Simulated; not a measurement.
Geometry relaxation of W4O12F (charge −1) (part 1 of 4)

- system: W4O12F (defect cell, 17 atoms in the cell, total charge −1)
- method: DFT PBE, scalar-relativistic, plane waves, PAW, no spin polarisation

The structure derives from a Materials Project entry. It belongs to a series of runs on one base structure; here: F interstitial, charge -1, atoms relaxed.

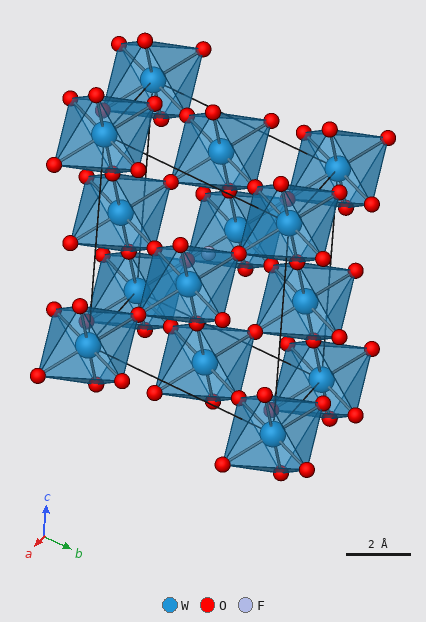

The input geometry (polyhedral view of the cell of the calculation, seen slightly off an axis; polyhedra are completed across the faces of the cell). An atom can appear more than once, as a periodic image.

## Summary

- outcome: converged
- electrons treated: 136
- free energy: −49152.2749 eV
- Fermi energy: 7.379 eV
- gap on the k-point mesh: 2.39 eV
- final volume: 224.05 Å³
- largest force (length of the vector) at the end: 0.015 eV/Å
- hardware: 4 threads of Intel Xeon @ 2.50GHz (Skylake/Cascade Lake), 189 GiB of memory available, shared host
- wall time: 6.1 min (CPU time 22 min)
- peak memory: 0.86 GiB

## Notes

The cell is charged and computed with a neutralising background, so its energy and pressure depend on the cell and aren't those of a real crystal. Spin–orbit coupling is left out, which matters for W.

## Input
```yaml
crystal:
  lattice:
    - [-3.8261309343, 3.8261309343, 3.8261309343]
    - [3.8261309343, -3.8261309343, 3.8261309343]
    - [3.8261309343, 3.8261309343, -3.8261309343]
  atoms:
    - { symbol: W, position: [0.0, 0.5, 0.5] }
    - { symbol: W, position: [0.5, 0.0, 0.5] }
    - { symbol: W, position: [0.5, 0.5, 0.0] }
    - { symbol: W, position: [0.0, 0.0, 0.0] }
    - { symbol: O, position: [0.25, 0.75, 0.5] }
    - { symbol: O, position: [0.75, 0.25, 0.5] }
    - { symbol: O, position: [0.75, 0.75, 0.0] }
    - { symbol: O, position: [0.25, 0.25, 0.0] }
    - { symbol: O, position: [0.25, 0.5, 0.75] }
    - { symbol: O, position: [0.75, 0.0, 0.75] }
    - { symbol: O, position: [0.75, 0.5, 0.25] }
    - { symbol: O, position: [0.25, 0.0, 0.25] }
    - { symbol: O, position: [0.0, 0.75, 0.75] }
    - { symbol: O, position: [0.5, 0.25, 0.75] }
    - { symbol: O, position: [0.5, 0.75, 0.25] }
    - { symbol: O, position: [0.0, 0.25, 0.25] }
    - { symbol: F, position: [0.5106148534, 0.4776343419, 0.5093711672] }
total_charge: -1
basis:
  ecutwfc: 420
  xc_grid: 2
kpoints:
  mp_grid: { grid: [3, 3, 3], shift: [0.0, 0.0, 0.0] }
hamiltonian:
  xc: pbe
scf:
  occupations: { method: gaussian, width: 0.02 }
output:
  forces: true
  stress: false
  eigenvalues: true
  write_density: true
  write_potential: true
  elf: true
  volumetric_format: npy
relax:
  adjacent_minimum: "off"
  f_tol: 0.02
  max_steps: 60
```

Run as:
```bash
dft run input.yaml --threads 4 --pin off --max-ram 10240MiB --backend cpu --events-out ev --progress --plain --runs-dir out
```

## The program's output
```
Engine: dft, x86_64-unknown-linux-gnu
Pseudopotentials: kind: paw
Pseudopotential: W, paw, valence charge 14, recommended cutoff 420 eV (normal), W.paw
Pseudopotential: O, paw, valence charge 6, recommended cutoff 420 eV (normal), O.paw
Pseudopotential: F, paw, valence charge 7, recommended cutoff 420 eV (normal), F.paw
Functional definition: PBE
  parameter kappa = 0.804
  parameter beta = 0.06672455060314922
  exchange = pbe_x(kappa = kappa, mu = beta*pi^2/3)
  correlation = pbe_c(beta = beta)
Crystal: 17 atoms, lattice volume = 224.047 Å³
Basis set: ecut = 420 eV, 4321 PW (Γ), exchange–correlation on 90×90×90 points (8 copies of the dense FFT grid, shifted against one another)
Bands: 85, of which v1, the nominal top of the filled ones, is band 68 counted from 1 (67 counted from 0)
Symmetry: 1 space group operations
Space group: P1 (ITA 1), of the structure as read, at distance tolerance 6.1e-5 Å
k-points: 14 of 27 (time reversal used)
Non-local potential: W, projectors of the file, l = 0: 3, l = 1: 2, l = 2: 2, l = 3: 1
Non-local potential: O, projectors of the file, l = 0: 2, l = 1: 2, l = 2: 1
Non-local potential: F, projectors of the file, l = 0: 2, l = 1: 2, l = 2: 1
PAW form: soft (Blöchl's): semilocal exchange-correlation on the pseudo side does not see the compensation charge
PAW one-centre angular grid: W, 590 points (default); XC on 64 Gauss nodes
PAW one-centre angular grid: O, 110 points (default); XC on 64 Gauss nodes
PAW one-centre angular grid: F, 110 points (default); XC on 64 Gauss nodes
Initial density: superposition of atomic densities (neutral atoms scaled as one to the charged cell's electrons: chi_scale 0, normalization atom), corrected by the library's trained network
Initial wavefunctions: pseudopotential atomic-orbital guess
Functional: x = pbe(κ = 0.804, μ = 0.2195149727645171), c = pbe(β = 0.06672455060314922)
SCF iter   1: F=—  HF=-49151.115803 eV  |F-HF|=—  |Δ(HF+E_count)|=         —  Δρ=2.17e-2  dr2=1.64e0  ethr=1.77e-3  ⟨swp⟩=6.0  Hψ=4414  notcnv=0  defer=72
preconditioner: auto → Resta (q_TF=auto, 2.510 Å⁻¹)  ε∞=6.0  [insulator: Δε(μ)=0.351 eV  Ē_g=11.278 eV  σ=0.020 eV  W_gap=1.00  n_scr=54 (ndim 8)  ℏωp=25.3 eV  f_vac=0.163  D(μ)=0.00/eV (n_scr^D=0)  ε∞_Penn≈6.0]
SCF iter   2: F=—  HF=-49151.316555 eV  |F-HF|=—  |Δ(HF+E_count)|=   2.01e-1  Δρ=4.18e-2  dr2=3.99e0  ethr=1.21e-3  ⟨swp⟩=2.3  Hψ=2124  notcnv=0  defer=136  recentre
preconditioner: auto → LDOS  [metal: Δε(μ)=0.001 eV  Ē_g=11.127 eV  σ=0.020 eV  W_gap=0.04  n_scr=54 (ndim 8)  ℏωp=25.3 eV  f_vac=0.163  D(μ)=25.19/eV (n_scr^D=368)  β→1.0]
SCF iter   3: F=—  HF=-49150.920864 eV  |F-HF|=—  |Δ(HF+E_count)|=   3.96e-1  Δρ=1.56e-2  dr2=9.14e-1  ethr=1.21e-3  ⟨swp⟩=2.0  Hψ=2148  notcnv=0  defer=110
SCF iter   4: F=—  HF=-49150.984092 eV  |F-HF|=—  |Δ(HF+E_count)|=   6.32e-2  Δρ=1.86e-2  dr2=1.05e0  ethr=6.72e-4  ⟨swp⟩=2.0  Hψ=1520  notcnv=0  defer=136
SCF iter   5: F=—  HF=-49150.933437 eV  |F-HF|=—  |Δ(HF+E_count)|=   5.07e-2  Δρ=1.77e-2  dr2=7.91e-1  ethr=6.72e-4  ⟨swp⟩=1.1  Hψ=1377  notcnv=0  defer=131
SCF iter   6: F=—  HF=-49150.890119 eV  |F-HF|=—  |Δ(HF+E_count)|=   4.33e-2  Δρ=1.28e-2  dr2=5.41e-1  ethr=5.82e-4  ⟨swp⟩=1.1  Hψ=1060  notcnv=0  defer=131
SCF iter   7: F=—  HF=-49150.884169 eV  |F-HF|=—  |Δ(HF+E_count)|=   5.95e-3  Δρ=1.61e-2  dr2=8.68e-1  ethr=3.97e-4  ⟨swp⟩=1.9  Hψ=1344  notcnv=0  defer=131
SCF iter   8: F=—  HF=-49150.852539 eV  |F-HF|=—  |Δ(HF+E_count)|=   3.16e-2  Δρ=2.76e-3  dr2=1.92e-2  ethr=3.97e-4  ⟨swp⟩=1.0  Hψ=1125  notcnv=0  defer=131
SCF iter   9: F=—  HF=-49150.854644 eV  |F-HF|=—  |Δ(HF+E_count)|=   2.11e-3  Δρ=7.74e-3  dr2=2.02e-1  ethr=1.41e-5  ⟨swp⟩=1.0  Hψ=1059  notcnv=0  defer=131
SCF iter  10: F=—  HF=-49150.855130 eV  |F-HF|=—  |Δ(HF+E_count)|=   4.86e-4  Δρ=8.03e-3  dr2=2.17e-1  ethr=1.41e-5  ⟨swp⟩=2.0  Hψ=1099  notcnv=0  defer=131
SCF iter  11: F=—  HF=-49150.852135 eV  |F-HF|=—  |Δ(HF+E_count)|=   2.99e-3  Δρ=1.10e-3  dr2=3.99e-3  ethr=1.41e-5  ⟨swp⟩=1.0  Hψ=1306  notcnv=0  defer=131
SCF iter  12: F=—  HF=-49150.851759 eV  |F-HF|=—  |Δ(HF+E_count)|=   3.76e-4  Δρ=4.52e-4  dr2=6.67e-4  ethr=2.94e-6  ⟨swp⟩=1.0  Hψ=1059  notcnv=0  defer=131
SCF iter  13: F=—  HF=-49150.851762 eV  |F-HF|=—  |Δ(HF+E_count)|=   2.67e-6  Δρ=5.32e-4  dr2=9.41e-4  ethr=4.90e-7  ⟨swp⟩=1.0  Hψ=1059  notcnv=0  defer=131
SCF iter  14: F=—  HF=-49150.851756 eV  |F-HF|=—  |Δ(HF+E_count)|=   5.57e-6  Δρ=3.62e-4  dr2=4.40e-4  ethr=4.90e-7  ⟨swp⟩=1.0  Hψ=1059  notcnv=0  defer=131
SCF iter  15: F=—  HF=-49150.851752 eV  |F-HF|=—  |Δ(HF+E_count)|=   4.48e-6  Δρ=7.49e-5  dr2=1.76e-5  ethr=3.23e-7  ⟨swp⟩=1.0  Hψ=1059  notcnv=0  defer=131
SCF iter  16: F=-49150.851751 eV  HF=-49150.851752 eV  |F-HF|=7.39e-7  |Δ(HF+E_count)|=   1.96e-7  Δρ=2.57e-5  dr2=8.71e-7  ethr=7.35e-9  ⟨swp⟩=16.0  Hψ=8598  notcnv=0
SCF 1 converged in 16 iterations: F = -49150.851751 eV  dr2 = 8.71e-7
  greatest PAW one-centre occupation: 1.000 electrons in one spin orbital (limit 2), on the W atom at site 1 (counted from 0), in its partial waves of l = 0
relax step   1: F+E_penalty+E_count = -49150.85175093 eV  Δ(F+E_penalty+E_count) = +0.000e0 eV  max|allowed force component| = 3.633e-1 eV/Å  Δτ_max = 0.0000 Å  (16 SCF iters, dr2 threshold 1.00e-5 eV, accepted)
Initial density: handed on by an earlier stage of this run
Initial wavefunctions: those handed on with the density
iter 1 solved again at ethr=1.51e-4 eV; its pass at ethr=3.10e-3 eV (dr2=2.05e-1 eV) is discarded
SCF iter   1: F=—  HF=-49150.983881 eV  |F-HF|=—  |Δ(HF+E_count)|=         —  Δρ=1.22e-2  dr2=2.04e-1  ethr=1.51e-4  ⟨swp⟩=1.6  Hψ=3810  notcnv=0  defer=131
preconditioner: auto → LDOS  [metal: Δε(μ)=0.002 eV  Ē_g=11.200 eV  σ=0.020 eV  W_gap=0.07  n_scr=54 (ndim 8)  ℏωp=25.3 eV  f_vac=0.157  D(μ)=36.11/eV (n_scr^D=602)  β→1.0]
SCF iter   2: F=—  HF=-49150.973326 eV  |F-HF|=—  |Δ(HF+E_count)|=   1.06e-2  Δρ=2.21e-2  dr2=3.88e-1  ethr=1.50e-4  ⟨swp⟩=2.0  Hψ=1894  notcnv=0  defer=131
SCF iter   3: F=—  HF=-49150.947847 eV  |F-HF|=—  |Δ(HF+E_count)|=   2.55e-2  Δρ=1.01e-2  dr2=1.25e-1  ethr=1.50e-4  ⟨swp⟩=2.0  Hψ=1787  notcnv=0  defer=131
SCF iter   4: F=—  HF=-49150.942009 eV  |F-HF|=—  |Δ(HF+E_count)|=   5.84e-3  Δρ=7.41e-3  dr2=2.63e-2  ethr=9.20e-5  ⟨swp⟩=1.0  Hψ=1201  notcnv=0  defer=131
SCF iter   5: F=—  HF=-49150.939833 eV  |F-HF|=—  |Δ(HF+E_count)|=   2.18e-3  Δρ=1.43e-3  dr2=3.98e-3  ethr=1.93e-5  ⟨swp⟩=1.0  Hψ=1168  notcnv=0  defer=131
SCF iter   6: F=—  HF=-49150.939666 eV  |F-HF|=—  |Δ(HF+E_count)|=   1.67e-4  Δρ=1.62e-3  dr2=2.93e-3  ethr=2.92e-6  ⟨swp⟩=1.0  Hψ=1059  notcnv=0  defer=131
SCF iter   7: F=—  HF=-49150.939619 eV  |F-HF|=—  |Δ(HF+E_count)|=   4.70e-5  Δρ=1.14e-3  dr2=2.84e-3  ethr=2.16e-6  ⟨swp⟩=1.0  Hψ=1059  notcnv=0  defer=131
SCF iter   8: F=—  HF=-49150.939615 eV  |F-HF|=—  |Δ(HF+E_count)|=   4.70e-6  Δρ=1.10e-3  dr2=2.01e-3  ethr=2.09e-6  ⟨swp⟩=1.0  Hψ=1059  notcnv=0  defer=131
SCF iter   9: F=—  HF=-49150.939577 eV  |F-HF|=—  |Δ(HF+E_count)|=   3.73e-5  Δρ=5.01e-4  dr2=2.28e-4  ethr=1.48e-6  ⟨swp⟩=1.0  Hψ=1059  notcnv=0  defer=131
SCF iter  10: F=—  HF=-49150.939591 eV  |F-HF|=—  |Δ(HF+E_count)|=   1.39e-5  Δρ=8.48e-4  dr2=9.55e-4  ethr=1.68e-7  ⟨swp⟩=1.3  Hψ=1214  notcnv=0  defer=131  recentre
SCF iter  11: F=—  HF=-49150.939568 eV  |F-HF|=—  |Δ(HF+E_count)|=   2.33e-5  Δρ=2.22e-4  dr2=9.36e-5  ethr=1.68e-7  ⟨swp⟩=1.0  Hψ=1059  notcnv=0  defer=131
SCF iter  12: F=—  HF=-49150.939561 eV  |F-HF|=—  |Δ(HF+E_count)|=   6.49e-6  Δρ=1.17e-4  dr2=4.42e-5  ethr=6.88e-8  ⟨swp⟩=1.2  Hψ=1137  notcnv=0  defer=131
SCF iter  13: F=—  HF=-49150.939559 eV  |F-HF|=—  |Δ(HF+E_count)|=   2.66e-6  Δρ=6.74e-5  dr2=2.10e-5  ethr=3.25e-8  ⟨swp⟩=1.0  Hψ=1059  notcnv=0  defer=131
SCF iter  14: F=—  HF=-49150.939558 eV  |F-HF|=—  |Δ(HF+E_count)|=   1.13e-6  Δρ=1.05e-4  dr2=9.77e-6  ethr=1.54e-8  ⟨swp⟩=2.1  Hψ=1369  notcnv=0  defer=131
SCF iter  15: F=—  HF=-49150.939557 eV  |F-HF|=—  |Δ(HF+E_count)|=   2.96e-7  Δρ=1.01e-4  dr2=7.85e-6  ethr=6.07e-9  ⟨swp⟩=16.6  Hψ=9163  notcnv=0
SCF iter  16: F=-49150.939554 eV  HF=-49150.939557 eV  |F-HF|=2.46e-6  |Δ(HF+E_count)|=   5.52e-7  Δρ=3.73e-5  dr2=3.00e-6  ethr=5.77e-9  ⟨swp⟩=9.2  Hψ=7721  notcnv=0
SCF 2 converged in 16 iterations: F = -49150.939554 eV  dr2 = 3.00e-6
relax step   2: F+E_penalty+E_count = -49150.93955425 eV  Δ(F+E_penalty+E_count) = -8.780e-2 eV  max|allowed force component| = 1.131e-1 eV/Å  Δτ_max = 0.1950 Å  (16 SCF iters, dr2 threshold 8.25e-6 eV, accepted)
[... from here on the SCF iterations and repeated set-up lines of each step are left out, up to the last step ...]
SCF 3 converged in 12 iterations: F = -49150.942478 eV  dr2 = 1.90e-7
relax step   3: F+E_penalty+E_count = -49150.94247800 eV  Δ(F+E_penalty+E_count) = -2.924e-3 eV  max|allowed force component| = 2.699e-2 eV/Å  Δτ_max = 0.0254 Å  (12 SCF iters, dr2 threshold 7.99e-7 eV, accepted)
SCF 4 converged in 10 iterations: F = -49150.943016 eV  dr2 = 5.67e-8
relax step   4: F+E_penalty+E_count = -49150.94301576 eV  Δ(F+E_penalty+E_count) = -5.378e-4 eV  max|allowed force component| = 2.715e-2 eV/Å  Δτ_max = 0.0116 Å  (10 SCF iters, accepted)
SCF 5 converged in 15 iterations: F = -49150.964818 eV  dr2 = 8.87e-8
relax step   5: F+E_penalty+E_count = -49150.96481763 eV  Δ(F+E_penalty+E_count) = -2.180e-2 eV  max|allowed force component| = 3.982e-1 eV/Å  Δτ_max = 0.1572 Å  (15 SCF iters, accepted)
SCF 6 converged in 8 iterations: F = -49151.076157 eV  dr2 = 2.69e-6
relax step   6: F+E_penalty+E_count = -49151.07615716 eV  Δ(F+E_penalty+E_count) = -1.113e-1 eV  max|allowed force component| = 4.420e-1 eV/Å  Δτ_max = 0.1953 Å  (8 SCF iters, dr2 threshold 1.00e-4 eV, accepted)
SCF 7 converged in 7 iterations: F = -49151.059422 eV  dr2 = 6.94e-6
relax step   7: F+E_penalty+E_count = -49151.05942239 eV  Δ(F+E_penalty+E_count) = +1.673e-2 eV  max|allowed force component| = 1.809e0 eV/Å  Δτ_max = 0.1951 Å  (7 SCF iters, dr2 threshold 1.00e-4 eV, rejected (line search))
SCF 8 converged in 10 iterations: F = -49151.203936 eV  dr2 = 8.47e-8
relax step   8: F+E_penalty+E_count = -49151.20393627 eV  Δ(F+E_penalty+E_count) = -1.278e-1 eV  max|allowed force component| = 7.627e-1 eV/Å  Δτ_max = 0.0970 Å  (10 SCF iters, accepted)
SCF 9 converged in 7 iterations: F = -49151.359375 eV  dr2 = 2.75e-6
relax step   9: F+E_penalty+E_count = -49151.35937452 eV  Δ(F+E_penalty+E_count) = -1.554e-1 eV  max|allowed force component| = 9.589e-1 eV/Å  Δτ_max = 0.0976 Å  (7 SCF iters, dr2 threshold 1.00e-4 eV, accepted)
SCF 10 converged in 7 iterations: F = -49151.636226 eV  dr2 = 1.42e-5
relax step  10: F+E_penalty+E_count = -49151.63622627 eV  Δ(F+E_penalty+E_count) = -2.769e-1 eV  max|allowed force component| = 1.029e0 eV/Å  Δτ_max = 0.1465 Å  (7 SCF iters, dr2 threshold 1.00e-4 eV, accepted)
SCF 11 converged in 8 iterations: F = -49151.735643 eV  dr2 = 6.03e-6
relax step  11: F+E_penalty+E_count = -49151.73564268 eV  Δ(F+E_penalty+E_count) = -9.942e-2 eV  max|allowed force component| = 1.176e0 eV/Å  Δτ_max = 0.1949 Å  (8 SCF iters, dr2 threshold 1.00e-4 eV, accepted)
SCF 12 converged in 8 iterations: F = -49152.146366 eV  dr2 = 6.35e-6
relax step  12: F+E_penalty+E_count = -49152.14636631 eV  Δ(F+E_penalty+E_count) = -4.107e-1 eV  max|allowed force component| = 1.327e0 eV/Å  Δτ_max = 0.2000 Å  (8 SCF iters, dr2 threshold 1.00e-4 eV, accepted)
SCF 13 converged in 6 iterations: F = -49152.266202 eV  dr2 = 2.34e-5
relax step  13: F+E_penalty+E_count = -49152.26620211 eV  Δ(F+E_penalty+E_count) = -1.198e-1 eV  max|allowed force component| = 6.959e-2 eV/Å  Δτ_max = 0.0718 Å  (6 SCF iters, dr2 threshold 1.00e-4 eV, accepted)
SCF 14 converged in 9 iterations: F = -49152.268595 eV  dr2 = 1.51e-8
relax step  14: F+E_penalty+E_count = -49152.26859484 eV  Δ(F+E_penalty+E_count) = -2.393e-3 eV  max|allowed force component| = 6.994e-2 eV/Å  Δτ_max = 0.0262 Å  (9 SCF iters, accepted)
SCF 15 converged in 7 iterations: F = -49152.268862 eV  dr2 = 1.92e-8
relax step  15: F+E_penalty+E_count = -49152.26886176 eV  Δ(F+E_penalty+E_count) = -2.669e-4 eV  max|allowed force component| = 5.530e-2 eV/Å  Δτ_max = 0.0113 Å  (7 SCF iters, accepted)
SCF 16 converged in 7 iterations: F = -49152.270269 eV  dr2 = 4.09e-7
relax step  16: F+E_penalty+E_count = -49152.27026918 eV  Δ(F+E_penalty+E_count) = -1.407e-3 eV  max|allowed force component| = 2.853e-2 eV/Å  Δτ_max = 0.0370 Å  (7 SCF iters, dr2 threshold 1.91e-6 eV, accepted)
SCF 17 converged in 7 iterations: F = -49152.270444 eV  dr2 = 2.75e-8
relax step  17: F+E_penalty+E_count = -49152.27044415 eV  Δ(F+E_penalty+E_count) = -1.750e-4 eV  max|allowed force component| = 3.563e-2 eV/Å  Δτ_max = 0.0050 Å  (7 SCF iters, accepted)
SCF 18 converged in 9 iterations: F = -49152.272390 eV  dr2 = 1.02e-8
relax step  18: F+E_penalty+E_count = -49152.27238963 eV  Δ(F+E_penalty+E_count) = -1.945e-3 eV  max|allowed force component| = 2.155e-2 eV/Å  Δτ_max = 0.0342 Å  (9 SCF iters, accepted)
SCF 19 converged in 6 iterations: F = -49152.272688 eV  dr2 = 9.41e-8
relax step  19: F+E_penalty+E_count = -49152.27268792 eV  Δ(F+E_penalty+E_count) = -2.983e-4 eV  max|allowed force component| = 1.731e-2 eV/Å  Δτ_max = 0.0058 Å  (6 SCF iters, accepted)
SCF 20 converged in 8 iterations: F = -49152.273449 eV  dr2 = 6.01e-8
relax step  20: F+E_penalty+E_count = -49152.27344859 eV  Δ(F+E_penalty+E_count) = -7.607e-4 eV  max|allowed force component| = 3.975e-2 eV/Å  Δτ_max = 0.0212 Å  (8 SCF iters, accepted)
SCF 21 converged in 7 iterations: F = -49152.274936 eV  dr2 = 6.28e-7
relax step  21: F+E_penalty+E_count = -49152.27493608 eV  Δ(F+E_penalty+E_count) = -1.487e-3 eV  max|allowed force component| = 1.240e-2 eV/Å  Δτ_max = 0.0330 Å  (7 SCF iters, dr2 threshold 1.02e-6 eV, accepted)
iter 1 solved again at ethr=4.61e-10 eV; its pass at ethr=3.10e-3 eV (dr2=6.27e-7 eV) is discarded
SCF iter   1: F=—  HF=-49152.274949 eV  |F-HF|=—  |Δ(HF+E_count)|=         —  Δρ=1.62e-5  dr2=6.27e-7  ethr=4.61e-10  ⟨swp⟩=1.0  Hψ=2856  notcnv=0
preconditioner: auto → Resta (q_TF=auto, 2.510 Å⁻¹)  ε∞=5.8  [insulator: Δε(μ)=2.387 eV  Ē_g=11.512 eV  σ=0.020 eV  W_gap=1.00  n_scr=54 (ndim 8)  ℏωp=25.3 eV  f_vac=0.157  D(μ)=0.00/eV (n_scr^D=0)  ε∞_Penn≈5.8]
SCF iter   2: F=—  HF=-49152.274936 eV  |F-HF|=—  |Δ(HF+E_count)|=   1.26e-5  Δρ=9.20e-6  dr2=2.23e-7  ethr=4.61e-10  ⟨swp⟩=2.0  Hψ=1763  notcnv=0
SCF iter   3: F=-49152.274936 eV  HF=-49152.274936 eV  |F-HF|=1.19e-7  |Δ(HF+E_count)|=   9.24e-8  Δρ=5.35e-6  dr2=9.20e-8  ethr=7.35e-11  ⟨swp⟩=9.7  Hψ=7245  notcnv=0
SCF 22 converged in 3 iterations: F = -49152.274936 eV  dr2 = 9.20e-8
relax step  22: F+E_penalty+E_count = -49152.27493638 eV  Δ(F+E_penalty+E_count) = -2.998e-7 eV  max|allowed force component| = 1.241e-2 eV/Å  Δτ_max = 0.0000 Å  (3 SCF iters, accepted)
```

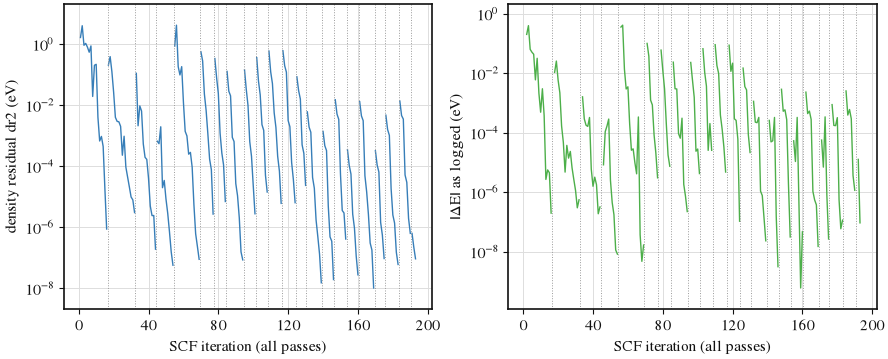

Convergence of the self-consistent field: density residual dr2 and size of the energy change against the SCF iteration. The dotted lines part the SCF passes of the relaxation: geometry steps, rejected trials and re-solves on a re-selected basis. The 22 passes take 3 to 16 iterations each, 193 in all.

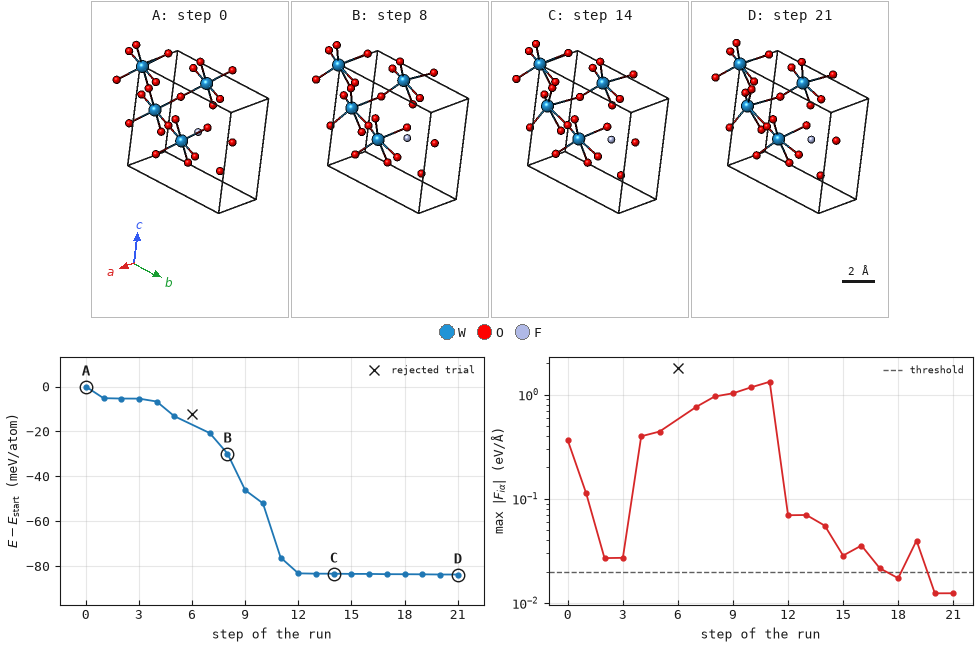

Frames of the relaxation (ball-and-stick view of the cell of the calculation (origin shifted), seen slightly off an axis) above the curves, on which the letters mark them (the first geometry is step 0 here and step 1 in the log).
